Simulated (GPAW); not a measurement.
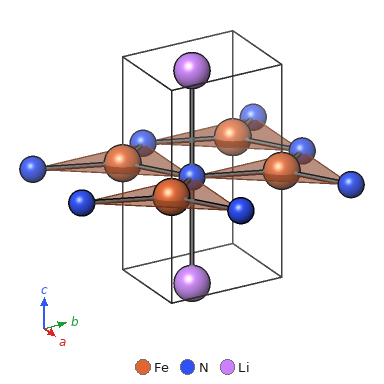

System: LiFeN, space group P-6m2 (No. 187). The picture shows the conventional cell.

The given structure:
```cif
data_structure
_symmetry_space_group_name_H-M 'P 1'
_symmetry_Int_Tables_number 1
_cell_length_a 3.1006
_cell_length_b 3.1006
_cell_length_c 4.1453
_cell_angle_alpha 90.000
_cell_angle_beta 90.000
_cell_angle_gamma 120.000
_cell_volume 34.51
loop_
_atom_site_label
_atom_site_type_symbol
_atom_site_fract_x
_atom_site_fract_y
_atom_site_fract_z
_atom_site_occupancy
Fe1 Fe 0.33333 0.66667 0.50000 1
N1 N 0.00000 0.00000 0.50000 1
Li1 Li 0.00000 0.00000 0.00000 1
```

How it was computed, with GPAW 26.7.0: PAW DFT in plane waves, on a grid or in atomic orbitals, collinear spins; energies at scaled volumes of the given cell, shape and fractions fixed, counted from the fit's minimum, third-order Birch-Murnaghan fit. Level: PBE, collinear spin.

- k mesh: 10×10×7
- occupations: Fermi–Dirac
- smearing width: 0.05 eV
- potentials: GPAW PAW data sets (gpaw data 1.2.1)
- wave cutoff: 800 eV
- program settings: basis pw

The printed pressures vanish at a volume slightly off the minimum of the energy fit, as a finite basis (Pulay stress) and smearing make them.

Predict the energy, pressure and cell moment against volume. The volume takes the values 10.81, 11.04, 11.27, 11.50, 11.73, 11.96, 12.19 Å³/atom.

A third-order Birch–Murnaghan fit gives V0 = 11.71 Å³/atom, B0 = 136 GPa and B′ = 4.2. The energy is 33.56 meV/atom at volume 10.81 Å³/atom and 7.87 meV/atom at 12.19 Å³/atom; the lowest computed point is at volume 11.73 Å³/atom (0.03 meV/atom), in a single well. The pressure falls from 12.11 GPa at volume 10.81 Å³/atom to −5.63 GPa at 12.19 Å³/atom, and changes sign near 11.66 Å³/atom. The cell moment rises from 0.05 μB at volume 10.81 Å³/atom to 0.11 μB at 12.19 Å³/atom.

| volume (Å³/atom) | energy (meV/atom) | pressure (GPa) | cell moment (μB) |
| --- | --- | --- | --- |
| 10.81 | 33.56 | 12.11 | 0.05 |
| 11.04 | 17.92 | 8.35 | 0.08 |
| 11.27 | 7.42 | 4.95 | 0.09 |
| 11.50 | 1.62 | 1.88 | 0.10 |
| 11.73 | 0.03 | −0.88 | 0.10 |
| 11.96 | 2.21 | −3.38 | 0.11 |
| 12.19 | 7.87 | −5.63 | 0.11 |

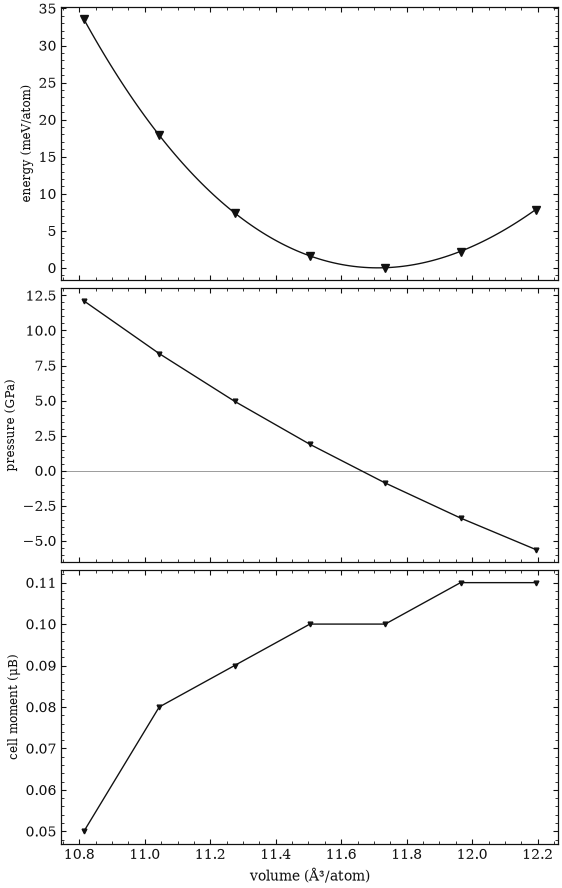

Note: shape and atomic fractions are frozen while scaling, which makes layered, chain and framework solids too stiff.

Cost: the PBE equation of state behind this (3 atoms in its input) took 17 min of wall time on one thread of Arm Neoverse V1. The host was shared with other jobs.
